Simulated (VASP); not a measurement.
## TiGa3: cell size against the level of theory

How close do the usual functionals, with and without dispersion, come to the cell of TiGa3? The levels: PBEsol, LDA, PBE, r2SCAN and PBEsol + D3(BJ). The start is a cell from a database of measured crystal structures.

Method: PBEsol; plane waves and PAW (Ti_sv, Ga_d), in the first sound run; inputs show where later runs differ, in VASP 6.6.1.

## 1. The starting structure

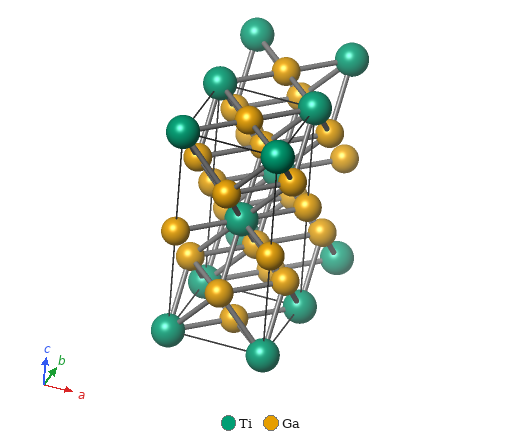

The starting structure, seen from a free direction (titanium teal, gallium orange). 1×2×1 cells are drawn. This picture shows the conventional cell, with its axes. Some periodic images of atoms are drawn too.

Structure file:

```cif
data_structure
_symmetry_space_group_name_H-M 'I4/mmm'
_symmetry_Int_Tables_number 139
_cell_length_a 3.7950
_cell_length_b 3.7950
_cell_length_c 8.7480
_cell_angle_alpha 90.000
_cell_angle_beta 90.000
_cell_angle_gamma 90.000
_cell_volume 125.99
loop_
_atom_site_label
_atom_site_type_symbol
_atom_site_symmetry_multiplicity
_atom_site_Wyckoff_symbol
_atom_site_fract_x
_atom_site_fract_y
_atom_site_fract_z
_atom_site_occupancy
Ti1 Ti 2 a 0.00000 0.00000 0.00000 1
Ga1 Ga 2 b 0.50000 0.50000 0.00000 1
Ga2 Ga 4 d 0.00000 0.50000 0.25000 1
```

## 2. Relaxation with PBEsol

The start need not lie at this functional's minimum. ISIF = 3 frees volume, shape and positions, and EDIFFG sets the threshold on forces and stress at which the search stops. PBEsol restores the gradient expansion of exchange and is tuned for the cells of solids.

Contents of INCAR:

```
SYSTEM = TiGa3
PREC = Accurate
ENCUT = 520
EDIFF = 1E-06
NELM = 100
ISMEAR = -1
SIGMA = 0.05
LREAL = .FALSE.
ALGO = Normal
GGA = PS
NBANDS = 31
LASPH = .TRUE.
LORBIT = 11
LWAVE = .FALSE.
LCHARG = .FALSE.
KPAR = 2
IBRION = 2
NSW = 60
ISIF = 3
EDIFFG = -0.01
```

Contents of POSCAR:

```
TiGa3
1.0
   -1.8975000000      1.8975000000      4.3740000000
    1.8975000000     -1.8975000000      4.3740000000
    1.8975000000      1.8975000000     -4.3740000000
Ti Ga
1 3
Direct
    0.0000000000      0.0000000000      0.0000000000
    0.5000000000      0.5000000000      0.0000000000
    0.7500000000      0.2500000000      0.5000000000
    0.2500000000      0.7500000000      0.5000000000
```

Contents of KPOINTS:

```
Automatic mesh
0
Gamma
10 10 10
0 0 0
```

The projector-augmented-wave data sets are Ti_sv and Ga_d (PBE family, release 64).

Command:

```bash
> mpirun -np 2 vasp_std
```

What it wrote:

```text
[banner, memory and clock lines left out]
running    2 mpi-ranks, on    1 nodes
 distrk:  each k-point on    1 cores,    2 groups
 distr:  one band on    1 cores,    1 groups

 POSCAR found type information on POSCAR TiGa
 POSCAR found :  2 types and       4 ions
|                                                                             |
|               ----> ADVICE to this user running VASP <----                  |
|                                                                             |
|     You enforced a specific xc type in the INCAR file but a different       |
|     [... a line on the potential file left out ...]
|     I HOPE YOU KNOW WHAT YOU ARE DOING!                                     |
|                                                                             |

 LDA part: xc-table for (Slater+PW92), standard interpolation
 POSCAR, INCAR and KPOINTS ok, starting setup
 FFT: planning ... GRIDC
 FFT: planning ... GRID_SOFT
 FFT: planning ... GRID
 WAVECAR not read
 entering main loop
       N       E                     dE             d eps       ncg     rms          rms(c)
DAV:   1     0.403393438648E+03    0.40339E+03   -0.24897E+04  6465   0.302E+03
DAV:   2     0.282926429380E+02   -0.37510E+03   -0.36796E+03  6486   0.590E+02
DAV:   3    -0.195530922653E+02   -0.47846E+02   -0.47189E+02  8040   0.171E+02
DAV:   4    -0.221054895180E+02   -0.25524E+01   -0.25166E+01  9267   0.369E+01
DAV:   5    -0.221818488108E+02   -0.76359E-01   -0.76340E-01  8448   0.544E+00    0.108E+01
DAV:   6    -0.208573376281E+02    0.13245E+01   -0.21788E+01  7913   0.241E+01    0.610E+00
DAV:   7    -0.202051340871E+02    0.65220E+00   -0.75849E+00  7858   0.174E+01    0.285E+00
DAV:   8    -0.201208530217E+02    0.84281E-01   -0.89256E-01  6832   0.877E+00    0.814E-01
DAV:   9    -0.201100795878E+02    0.10773E-01   -0.10278E-01  8275   0.638E+00    0.276E-01
DAV:  10    -0.201106233652E+02   -0.54378E-03   -0.13019E-02  8090   0.121E+00    0.120E-01
DAV:  11    -0.201105666345E+02    0.56731E-04   -0.19215E-03 10209   0.439E-01    0.707E-02
DAV:  12    -0.201105635175E+02    0.31169E-05   -0.22379E-04  8985   0.444E-01    0.230E-02
DAV:  13    -0.201105757093E+02   -0.12192E-04   -0.12039E-04 10524   0.161E-01    0.514E-03
DAV:  14    -0.201105773244E+02   -0.16151E-05   -0.34172E-05  7431   0.158E-01    0.395E-03
DAV:  15    -0.201105770043E+02    0.32010E-06   -0.52505E-06  6771   0.999E-02
   1 F= -.20110577E+02 E0= -.20104483E+02  d E =-.201106E+02
 curvature:   0.00 expect dE= 0.000E+00 dE for cont linesearch  0.000E+00
 trial: gam= 0.00000 g(F)=  0.460E-46 g(S)=  0.703E-01 ort = 0.000E+00 (trialstep = 0.100E+01)
 search vector abs. value=  0.703E-01
 bond charge predicted
       N       E                     dE             d eps       ncg     rms          rms(c)
DAV:   1    -0.217151787944E+02   -0.16046E+01   -0.25065E+01  8201   0.604E+01    0.862E+00
DAV:   2    -0.204709836564E+02    0.12442E+01   -0.62813E+00  8498   0.269E+01    0.329E+00
DAV:   3    -0.202512415622E+02    0.21974E+00   -0.14557E+00  8762   0.979E+00    0.233E+00
DAV:   4    -0.201327247020E+02    0.11852E+00   -0.39064E-01  8290   0.656E+00    0.665E-01
DAV:   5    -0.201292141059E+02    0.35106E-02   -0.51175E-02  9035   0.246E+00    0.531E-01
DAV:   6    -0.201285696919E+02    0.64441E-03   -0.79260E-03  8304   0.185E+00    0.237E-01
DAV:   7    -0.201279460677E+02    0.62362E-03   -0.34205E-03  9300   0.145E+00    0.610E-02
DAV:   8    -0.201279367624E+02    0.93053E-05   -0.69764E-04  8822   0.270E-01    0.201E-02
DAV:   9    -0.201279337375E+02    0.30249E-05   -0.11310E-04  7813   0.117E-01    0.176E-02
DAV:  10    -0.201279334561E+02    0.28136E-06   -0.92004E-06  7218   0.150E-01
   2 F= -.20127933E+02 E0= -.20122420E+02  d E =-.173565E-01
[...]
3 F= -.20134390E+02 E0= -.20128685E+02  d E =-.238128E-01
[...]
4 F= -.20134380E+02 E0= -.20128683E+02  d E =-.238033E-01
[...]
5 F= -.20134352E+02 E0= -.20128656E+02  d E =0.285488E-04
 trial-energy change:    0.000029  1 .order   -0.000052   -0.000245    0.000142
 step:   0.3279(harm=  0.5926)  dis= 0.00000  next Energy=   -20.134420 (dE=-0.396E-04)
 bond charge predicted
       N       E                     dE             d eps       ncg     rms          rms(c)
DAV:   1    -0.201363060282E+02   -0.19541E-02   -0.31423E-02  8736   0.223E+00    0.302E-01
DAV:   2    -0.201349081352E+02    0.13979E-02   -0.85071E-03  8161   0.893E-01    0.125E-01
DAV:   3    -0.201345596163E+02    0.34852E-03   -0.22467E-03  8554   0.409E-01    0.835E-02
DAV:   4    -0.201344088090E+02    0.15081E-03   -0.48255E-04  8403   0.263E-01    0.226E-02
DAV:   5    -0.201344058940E+02    0.29151E-05   -0.72831E-05  8582   0.115E-01    0.183E-02
DAV:   6    -0.201344057619E+02    0.13201E-06   -0.11305E-05  8286   0.732E-02    0.835E-03
DAV:   7    -0.201344061512E+02   -0.38925E-06   -0.37346E-06  7662   0.473E-02
   6 F= -.20134406E+02 E0= -.20128710E+02  d E =-.258070E-04
 curvature:  -0.12 expect dE=-0.483E-05 dE for cont linesearch -0.333E-06
 trial: gam= 0.25655 g(F)=  0.446E-48 g(S)=  0.403E-04 ort =-0.270E-04 (trialstep = 0.814E+00)
 search vector abs. value=  0.437E-04
 reached required accuracy - stopping structural energy minimisation
```

Wall time 8.6 min (2 MPI ranks of AMD EPYC 9R14 (Zen 4), shared host); peak memory 0.7 GiB.

The logs omit lines about the potential files and the build; timing stands in the text.

From OUTCAR (step 2):

```text
ion  position               nearest neighbor table
   1  0.000  0.000  0.000-   2 2.68   2 2.68   2 2.68   2 2.68   4 2.90   3 2.90   4 2.90   4 2.90
                             3 2.90   3 2.90   4 2.90   3 2.90
   2  0.500  0.500  0.000-   1 2.68   1 2.68   1 2.68   1 2.68   4 2.90   3 2.90   4 2.90   3 2.90
                             4 2.90   4 2.90   3 2.90   3 2.90
   3  0.750  0.250  0.500-   4 2.68   4 2.68   4 2.68   4 2.68   2 2.90   1 2.90   2 2.90   1 2.90
                             2 2.90   2 2.90   1 2.90   1 2.90
   4  0.250  0.750  0.500-   3 2.68   3 2.68   3 2.68   3 2.68   2 2.90   1 2.90   2 2.90   2 2.90
                             1 2.90   1 2.90   2 2.90   1 2.90

  LATTYP: Found a body centered tetragonal cell.
 ALAT       =     3.7950000000
 C/A-ratio  =     2.3051383399

 Subroutine GETGRP returns: Found 16 space group operations
 (whereof 16 operations were pure point group operations)

The static configuration has the point symmetry D_4h.

 Found    102 irreducible k-points:

   k-points           NKPTS =    102   k-points in BZ     NKDIM =    102   number of bands    NBANDS=     31

   dimension x,y,z NGX =    40 NGY =   40 NGZ =   40
   dimension x,y,z NGXF=    80 NGYF=   80 NGZF=   80

   ENCUT  =  520.0 eV  38.22 Ry    6.18 a.u.   9.54  9.54  9.54*2*pi/ulx,y,z

   NELECT =      51.0000    total number of electrons

 k-points in reciprocal lattice and weights: Automatic mesh
   0.00000000  0.00000000  0.00000000       0.001
   0.10000000 -0.00000000  0.00000000       0.008
   0.20000000 -0.00000000  0.00000000       0.008
   0.30000000 -0.00000000  0.00000000       0.008
   0.40000000 -0.00000000  0.00000000       0.008
   0.50000000 -0.00000000  0.00000000       0.004
   0.10000000  0.10000000  0.00000000       0.008
   0.20000000  0.10000000  0.00000000       0.016
   0.30000000  0.10000000  0.00000000       0.016
[...]
-0.40000000 -0.40000000  0.40000000       0.002
   0.50000000  0.50000000  0.50000000       0.001

 average (electrostatic) potential at core
       1 -72.6271       2 -62.0507       3 -62.0820       4 -62.0820

 E-fermi :   7.8295

 k-point     1 :       0.0000    0.0000    0.0000
  band No.  band energies     occupation
    ...
     21       3.8563      2.00000
     22       4.5880      2.00000
     23       6.5317      2.00000
     24       6.5317      2.00000
     25       6.6126      2.00000
     26       8.4672      0.00001
     27       8.9953      0.00000
     28      10.0200      0.00000
     29      10.0200      0.00000
     30      11.0659      0.00000
    ...

 k-point     2 :       0.1000   -0.0000    0.0000
  band No.  band energies     occupation
    ...
     21       3.5284      2.00000
     22       4.9380      2.00000
     23       5.8020      2.00000
     24       6.4947      2.00000
     25       6.6249      2.00000
     26       8.5068      0.00000
     27       9.1480      0.00000
     28       9.5992      0.00000
     29      10.5477      0.00000
     30      10.6335      0.00000
    ...

 k-point     3 :       0.2000   -0.0000    0.0000
  band No.  band energies     occupation
    ...
     21       3.0057      2.00000
     22       4.3482      2.00000
     23       5.5696      2.00000
     24       6.3562      2.00000
     25       6.8516      2.00000
     26       7.9203      0.27996
     27       9.0859      0.00000
     28      10.1486      0.00000
     29      10.2095      0.00000
     30      10.9240      0.00000
    ...

  Total       -0.0393532     -0.0393532      0.0156267      0.0000000     -0.0000000      0.0000000
  in kB       -1.0345560     -1.0345560      0.4108107      0.0000000     -0.0000000      0.0000000
  external PRESSURE =      -0.5527671 kB  Pullay stress =       0.0000000 kB

  energy-cutoff  :      520.00
  volume of cell :       60.94
      direct lattice vectors                 reciprocal lattice vectors
    -1.874308088  1.874308088  4.337047427     0.000000000  0.266765108  0.115285804
     1.874308088 -1.874308088  4.337047427     0.266765108  0.000000000  0.115285804
     1.874308088  1.874308088 -4.337047427     0.266765108  0.266765108  0.000000000

 POSITION                                       TOTAL-FORCE (eV/Angst)
 -----------------------------------------------------------------------------------
     -0.00000      0.00000      0.00000        -0.000000     -0.000000      0.000000
      0.00000      0.00000      4.33705        -0.000000     -0.000000      0.000000
      0.00000      1.87431      2.16852         0.000000     -0.000000     -0.000000
      1.87431      0.00000      2.16852        -0.000000      0.000000      0.000000
 -----------------------------------------------------------------------------------
    total drift:                               -0.000000     -0.000000      0.000000

  FREE ENERGIE OF THE ION-ELECTRON SYSTEM (eV)
  ---------------------------------------------------
  free  energy   TOTEN  =       -20.1344061512 eV

  energy  without entropy=      -20.1230133220  energy(sigma->0) =      -20.12870974

 reached required accuracy - stopping structural energy minimisation

 total charge
# of ion       s       p       d       tot
------------------------------------------
    1        2.151   6.109   2.026  10.286
    2        0.983   0.781   9.991  11.754
    3        0.896   0.831   9.984  11.712
    4        0.896   0.831   9.984  11.712
--------------------------------------------------
tot          4.927   8.552  31.985  45.464

[... 3 further parts left out ...]
```

CONTCAR:

```
TiGa3
   1.00000000000000
    -1.8743080878444385    1.8743080878444385    4.3370474273980655
     1.8743080878444385   -1.8743080878444385    4.3370474273980655
     1.8743080878444385    1.8743080878444385   -4.3370474273980655
  Ti              Ga
     1     3
Direct
     0.0000000000000000    0.0000000000000000    0.0000000000000000
     0.5000000000000000    0.5000000000000000    0.0000000000000000
     0.7500000000000000    0.2500000000000000    0.5000000000000000
     0.2500000000000000    0.7500000000000000    0.5000000000000000
```

This run has no spin polarisation. Its electron count is odd, so without a moment it is a metal by construction. The PAW data sets were made with PBE, which is usual practice but a small mismatch for other functionals. The run keeps the 16 symmetry operations of its start, so it cannot find a distortion of lower symmetry.

Step by step:

```
step  energy less that of the first step (eV)  largest force (eV/Å)  pressure (GPa)  volume (Å³)
   1                                   0.0000                0.0000           -3.51        62.99
   2                                  -0.0174                0.0000            2.22        59.90
   3                                  -0.0238                0.0000           -0.04        60.93
   4                                  -0.0238                0.0000            0.20        60.89
   5                                  -0.0238                0.0000           -0.16        61.05
   6                                  -0.0238                0.0000           -0.06        60.94
```

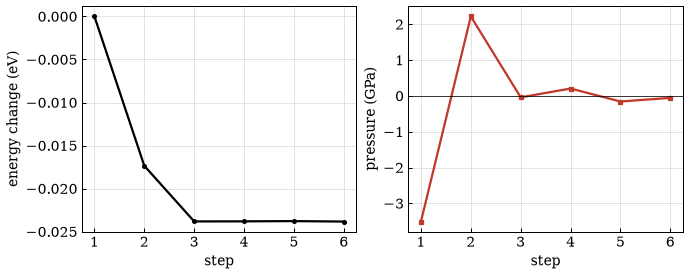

Energy and pressure along the relaxation.

```
conventional cell, symmetrised  before  after  change
                         a (Å)   3.795  3.749  -1.2 %
                         b (Å)   3.795  3.749  -1.2 %
                         c (Å)   8.748  8.674  -0.8 %
              volume (Å³/atom)   15.75  15.24  -3.3 %
```

Final coordinates:

```
Ti Ga
1.0
    -1.87431    1.87431    4.33705
     1.87431   -1.87431    4.33705
     1.87431    1.87431   -4.33705
Ti Ga
1 3
Direct
  0.00000 0.00000 0.00000
  0.50000 0.50000 0.00000
  0.75000 0.25000 0.50000
  0.25000 0.75000 0.50000
```

This step gave:

```
electrons                       : 51
bands                           : 31
irreducible k-points            : 102
symmetry operations             : 16
free energy (TOTEN)             : -20.13 eV
energy at zero smearing         : -20.13 eV
Fermi energy                    : 7.830 eV
pressure                        : -0.05528 GPa
metallic                        : yes
SCF cycles over all ionic steps : 56
```

It ends with forces that vanish by symmetry and a pressure of -0.06 GPa. The volume lies -3.3 % from that of the database's start, which holds the thermal and zero-point expansion of its experiment. The conventional cell has a = 3.749 and c = 8.674 Å.

(Continued in part 2 of 3.)

[Lines on the potential files, build, host, timing and source positions are cut from VASP's logs without a mark.]

[Logs are printed without paths, hosts, clocks, repeated set-up lines and the standing remarks that a program may print on its own settings, such as how far it seeks lower states.]

[Hosts, paths, dates, database ids (printed as entryN), source tags and the programs' standing remarks are cut or masked in the printed files.]

[A measured line is paired with the nearest computed mode of its activity, which favours agreement.]

[In band tables of VASP the shares of atoms and orbitals are scaled to a sum of 1 inside the atoms' spheres.]
